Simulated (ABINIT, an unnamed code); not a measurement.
# A GW chain in ABINIT: GeS2 (P4_2/nmc), part 3 of 3

Aim: the G0W0 gap of GeS2 (P4_2/nmc) on LDA, step by step.

ABINIT 10.8.3; LDA and many-body steps on it, plane waves. Known limits of the many-body steps: not at the basis limit; no spin-orbit coupling; coarse k mesh.

So far. Step 3 (Bands along the symmetry lines): The gap is 0.879 eV, −0.017 eV from the run before at this level. Step 4 (Empty states on the mesh, 4×4×1 mesh, 312 bands): On this mesh the gap is 0.897 eV.

## (5) Screening, 4×4×1 mesh, 284 bands, screening to 217.7 eV

The RPA dielectric matrix is built and inverted for each q.

This step: RPA screening on LDA, plane waves, norm-conserving pseudopotentials.

run.abi reads:

```
acell 3*1.0 Angstrom
rprim 
  3.487349550000 0.000000000000 0.000000000000
  0.000000000000 3.487349550000 0.000000000000
  0.000000000000 0.000000000000 11.380426210000
ntypat 2
znucl 32 16
natom 6
typat 1 1 2 2 2 2
xred 
  0.000000000000 0.000000000000 0.500000000000
  0.500000000000 0.500000000000 -0.000000000000
  0.000000000000 0.500000000000 0.876543660000
  0.000000000000 0.500000000000 0.376543660000
  0.500000000000 0.000000000000 0.623456340000
  0.500000000000 0.000000000000 0.123456340000
pp_dirpath "pseudos"
pseudos "Ge.upf, S.upf"
ecut 56
ngkpt 4 4 1
nshiftk 1
shiftk 0 0 0
kptopt 1
chksymbreak 0
istwfk *1
occopt 1
irdwfk 1
optdriver 3
nband 284
ecuteps 8
inclvkb 2
awtr 1
symchi 1
indata_prefix "in"
outdata_prefix "out"
tmpdata_prefix "tmp"
```

Launch:

```sh
$ OMP_NUM_THREADS=1 mpirun -n 4 abinit run.abi > log
```

Numbers of over 12 decimals in the logs are rounded to 6 here.

The program printed:

```text
.Version 10.8.3 of ABINIT. v10.8.2 released Aug 2026.

 Symmetries : space group P4_2/n m c (#137); Bravais tP (primitive tetrag.)
[... echo of the input left out ...]
== DATASET  1 ==================================================================
-   mpi_nproc: 4, omp_nthreads: 1 (-1 if OMP is not activated)

--- !DatasetInfo
iteration_state: {dtset: 1, }
dimensions: {natom: 6, nkpt: 6, mband: 284, nsppol: 1, nspinor: 1, nspden: 1, mpw: 18784, }
cutoff_energies: {ecut:  56.0, pawecutdg:  -1.0, }
electrons: {nelect:   6.80000000E+01, charge:   0.00000000E+00, occopt:   1.00000000E+00, tsmear:   1.00000000E-02, }

 SCREENING: Calculation of the susceptibility and dielectric matrices

 Based on a program developped by R.W. Godby, V. Olevano, G. Onida, and L. Reining.
 Incorporated in ABINIT by V. Olevano, G.-M. Rignanese, and M. Torrent.
.Using double precision arithmetic ; gwpc =  8

[... cell and pseudopotentials left out ...]
--------------------------------------------------------------------------------

 ==== K-mesh for the wavefunctions ====
 Number of points in the irreducible wedge :     6
[... list of points left out ...]
 Together with 16 symmetry operations and time-reversal symmetry
 yields    16 points in the full Brillouin Zone.

 ==== Q-mesh for the screening function ====
 Number of points in the irreducible wedge :     6
[... list of points left out ...]
 Together with 16 symmetry operations and time-reversal symmetry
 yields    16 points in the full Brillouin Zone.

 setmesh: FFT mesh size selected  =    32x   32x  100
          total number of points  =       102400

 vcoul_init : cutoff-mode = AUXILIARY_FUNCTION
 q-points for optical limit:   1
     1)      0.000010    0.000020    0.000030

- screening: taking advantage of time-reversal symmetry
- Maximum band index for partially occupied states nbvw = 34
- Remaining bands to be divided among processors   nbcw = 250
- Number of bands treated by each node ~62

 Number of electrons calculated from density =   68.0000; Expected =   68.0000
 average of density, n =  0.072805
 r_s =    1.4856
 omega_plasma =   26.0278 [eV]

 calculating chi0 at frequencies [eV] :
  1    0.000000E+00    0.000000E+00
  2    0.000000E+00    2.602777E+01

--------------------------------------------------------------------------------
  q-point number  1        q = ( 0.000000, 0.000000, 0.000000) [r.l.u.]
--------------------------------------------------------------------------------
[... chi0 elements left out ...]
 For q-point:  0.000010 0.000020 0.000030
  dielectric constant =   8.5308
  dielectric constant without local fields =   9.8932

  Average fulfillment of the sum rule on Im[epsilon] for q-point    1 :     52.32  [%]
[... wings left out ...]
  q-point number  2        q = ( 0.250000, 0.000000, 0.000000) [r.l.u.]
--------------------------------------------------------------------------------
[... chi0 elements left out ...]
  Average fulfillment of the sum rule on Im[epsilon] for q-point    2 :     53.06  [%]

 [... 4 further q-points ...]
```

Numbers from this step:

* ε∞ with local fields, on this mesh, along the program's q direction: 8.531
* the same without local fields: 9.893
* plasma frequency: 26.03 eV
* plane waves in the screening matrix: 1011

Local fields lower ε∞ by 14 %. On a Γ-centred mesh this coarse the value itself is usually too large, while a short band sum pulls it down.

## (6) Self-energy, 4×4×1 mesh, 284 bands, screening to 217.7 eV

The self-energy is evaluated for the states that the input lists, and the levels follow from it, in one-shot runs by the linearised quasiparticle equation.

This step: G0W0 on LDA, plane waves, norm-conserving pseudopotentials.

run.abi: that of step 5 with these lines changed.

```diff
@@ -27,8 +27,17 @@
 irdwfk 1
-optdriver 3
+optdriver 4
 nband 284
+gwcalctyp 0
+ecutsigx 56
+symsigma 1
+nkptgw 2
+kptgw 
+  0.5000000000 0.0000000000 0.0000000000
+  0.0000000000 0.0000000000 0.0000000000
+bdgw 
+  33 36
+  33 36
 ecuteps 8
-inclvkb 2
-awtr 1
-symchi 1
+irdscr 1
+ppmodel 1
 indata_prefix "in"
```

The program printed:

```text
.Version 10.8.3 of ABINIT. v10.8.2 released Aug 2026.

 Symmetries : space group P4_2/n m c (#137); Bravais tP (primitive tetrag.)
[... echo of the input left out ...]
== DATASET  1 ==================================================================
-   mpi_nproc: 4, omp_nthreads: 1 (-1 if OMP is not activated)

--- !DatasetInfo
iteration_state: {dtset: 1, }
dimensions: {natom: 6, nkpt: 6, mband: 284, nsppol: 1, nspinor: 1, nspden: 1, mpw: 18784, }
cutoff_energies: {ecut:  56.0, pawecutdg:  -1.0, }
electrons: {nelect:   6.80000000E+01, charge:   0.00000000E+00, occopt:   1.00000000E+00, tsmear:   1.00000000E-02, }

 SIGMA: Calculation of the GW corrections

 Based on a program developped by R.W. Godby, V. Olevano, G. Onida, and L. Reining.
 Incorporated in ABINIT by V. Olevano, G.-M. Rignanese, and M. Torrent.
.Using double precision arithmetic ; gwpc =  8

[... cell and pseudopotentials left out ...]
--------------------------------------------------------------------------------

 ==== K-mesh for the wavefunctions ====
 Number of points in the irreducible wedge :     6
[... list of points left out ...]
 Together with 16 symmetry operations and time-reversal symmetry
 yields    16 points in the full Brillouin Zone.

 ==== Q-mesh for screening function ====
 Number of points in the irreducible wedge :     6
[... list of points left out ...]
 Together with 16 symmetry operations and time-reversal symmetry
 yields    16 points in the full Brillouin Zone.

 vcoul_init : cutoff-mode = AUXILIARY_FUNCTION
 q-points for optical limit:   1
     1)      0.000010    0.000020    0.000030
 setmesh: FFT mesh size selected  =    48x   48x  150
          total number of points  =       345600

 Number of electrons calculated from density =   68.0000; Expected =   68.0000
 average of density, n =  0.072805
 r_s =    1.4856
 omega_plasma =   26.0278 [eV]

 === KS Band Gaps ===
  >>>> For spin  1
   Minimum direct gap =   1.1505 [eV], located at k-point      :   0.0000  0.0000  0.0000
   Fundamental gap    =   0.8966 [eV], Top of valence bands at :   0.5000  0.0000  0.0000
                                       Bottom of conduction at :   0.0000  0.0000  0.0000
 SIGMA fundamental parameters:
 PLASMON POLE MODEL  1
 number of plane-waves for SigmaX                18657
 number of plane-waves for SigmaC and W           1011
 number of plane-waves for wavefunctions         18657
 number of bands                                   284
 number of independent spin polarizations            1
 number of spinorial components                      1
 number of k-points in IBZ                           6
 number of q-points in IBZ                           6
 number of symmetry operations                      16
 number of k-points in BZ                           16
 number of q-points in BZ                           16
 number of frequencies for dSigma/dE                 9
 frequency step for dSigma/dE [eV]                0.25
 number of omega for Sigma on real axis              0
 max omega for Sigma on real axis  [eV]           0.00
 zcut for avoiding poles [eV]                     0.10

 EPSILON^-1 parameters (SCR file):
 dimension of the eps^-1 matrix on file           1011
 dimension of the eps^-1 matrix used              1011
 number of plane-waves for wavefunctions         18657
 number of bands                                   284
 number of q-points in IBZ                           6
 number of frequencies                               2
 number of real frequencies                          1
 number of imag frequencies                          1

 matrix elements of self-energy operator (all in [eV])

 Perturbative Calculation

--- !SelfEnergy_ee
iteration_state: {dtset: 1, }
kpoint     : [   0.500,    0.000,    0.000, ]
spin       : 1
KS_gap     :    1.478
QP_gap     :    3.087
Delta_QP_KS:    1.609
data: !SigmaeeData |
     Band     E0 <VxcDFT>   SigX SigC(E0)      Z dSigC/dE  Sig(E)    E-E0       E
       33   3.242 -13.249 -16.625   2.182   0.764  -0.308 -14.161  -0.912   2.330
       34   3.242 -13.249 -16.625   2.182   0.764  -0.308 -14.161  -0.912   2.330
       35   4.720 -13.253  -8.675  -3.696   0.790  -0.267 -12.556   0.697   5.417
       36   4.720 -13.253  -8.675  -3.696   0.790  -0.267 -12.556   0.697   5.417

--- !SelfEnergy_ee
iteration_state: {dtset: 1, }
kpoint     : [   0.000,    0.000,    0.000, ]
spin       : 1
KS_gap     :    1.151
QP_gap     :    2.700
Delta_QP_KS:    1.549
data: !SigmaeeData |
     Band     E0 <VxcDFT>   SigX SigC(E0)      Z dSigC/dE  Sig(E)    E-E0       E
       33   2.988 -13.335 -16.501   2.041   0.766  -0.306 -14.196  -0.861   2.127
       34   2.988 -13.335 -16.501   2.041   0.766  -0.306 -14.196  -0.861   2.127
       35   4.139 -13.112  -8.603  -3.639   0.791  -0.264 -12.424   0.688   4.827
       36   4.923 -11.569  -6.819  -3.895   0.805  -0.242 -10.881   0.689   5.612

== END DATASET(S) ==============================================================
================================================================================

 -outvars: echo values of variables after computation  --------
           etotal      0.0000000000E+00
            nband         284
             nkpt           6
          spgroup         137
 [... the other variables as echoed above ...]

 Calculation completed.
```

Numbers from this step:

```yaml
g0w0_gap_on_the_points_computed: 2.497 eV
starting_gap_on_the_mesh: 0.8966 eV
k_of_the_valence_top: 0.5, 0, 0
k_of_the_conduction_bottom: 0, 0, 0
z_at_the_valence_top: 0.764
z_at_the_conduction_bottom: 0.791
least_direct_g0w0_gap_on_the_computed_points: 2.7 eV
```

The gap on the mesh goes from 0.90 eV to 2.50 eV, a correction of +1.60 eV.

Limits: finite bands, cutoff and mesh; no spin-orbit coupling; coarse k mesh. v1 is the top filled band, c1 the lowest empty one. Levels before and after the correction, in eV, zero at the valence-band top of each column:

```tsv
	conduction bottom	valence top
Kohn-Sham	0.90	0.00
G0W0	2.50	0.00
```

```tsv
	level	energy (eV)
Kohn-Sham	(0.5 0 0) v2-v1	0.000
Kohn-Sham	(0.5 0 0) c1-c2	1.478
Kohn-Sham	Γ v2-v1	-0.254
Kohn-Sham	Γ c1	0.897
Kohn-Sham	Γ c2	1.681
G0W0	(0.5 0 0) v2-v1	0.000
G0W0	(0.5 0 0) c1-c2	3.087
G0W0	Γ v2-v1	-0.203
G0W0	Γ c1	2.497
G0W0	Γ c2	3.282
```

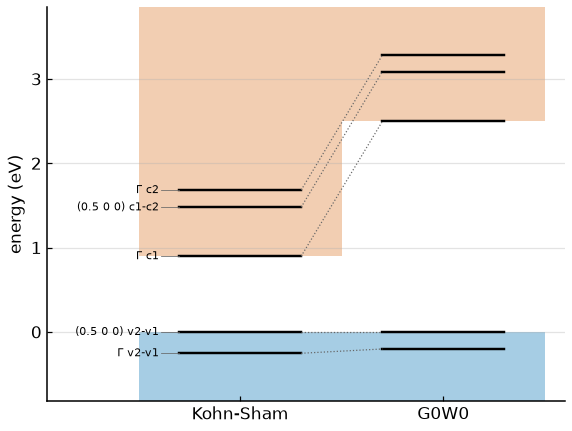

Levels before and after the correction. Shaded: valence and conduction bands.

## (8) What came out

```
LDA gap              : 0.88 eV, indirect
G0W0 gap on the mesh : 2.50 eV
GW settings          : 4×4×1 mesh, 284 bands, screening to 217.7 eV, Godby-Needs plasmon pole
known limits         : not at the basis limit; no spin-orbit coupling; coarse k mesh
```

**Reading.** G0W0 moves the gap on the mesh from 0.90 eV to 2.50 eV (+1.60 eV), with Z of 0.76 and 0.79 at the edges. Local fields lower the RPA ε∞ on this mesh from 9.89 to 8.53; a Γ-centred mesh this coarse tends to raise both, most where the direct gap is narrow, while a short band sum lowers them. Only 2 of the mesh's irreducible points were corrected, so a valley elsewhere could overtake. Bands and cutoff are finite, so the gap is not at the basis limit. The miss can reach some tenths of an eV and take either sign; the mesh is an error of its own. In the G0W0 run levels were corrected at 2 k points alone, so a gap called «on the mesh» is the least over those, and an edge elsewhere would be missed. The 4×4×1 mesh is coarse for this cell, which bears on the long-range parts of exchange and screening. The many-body steps are scalar-relativistic: spin-orbit coupling is not in them.

[Paths, hosts, dates, memory and timing lines, banners, echoed tables and standing remarks are left out of the program output.]

[Logs are printed without paths, hosts, clocks, repeated set-up lines and the standing remarks that a program may print on its own settings, such as how far it seeks lower states.]

[Runs of the session that timed out or met a known fault of the program may be left out.]

[Hosts, paths, dates, database ids (printed as entryN), source tags and the programs' standing remarks are cut or masked in the printed files.]

[G0W0 gaps are taken among the corrected bands and points alone; a level outside them can change the order at an edge.]

[Where the unnamed code stands beside ABINIT at settings called matched, ABINIT's density can come from a denser mesh and the files from another edition; pairs whose starting gaps differed by over 0.03 eV were left out, so agreement reads better than it is.]
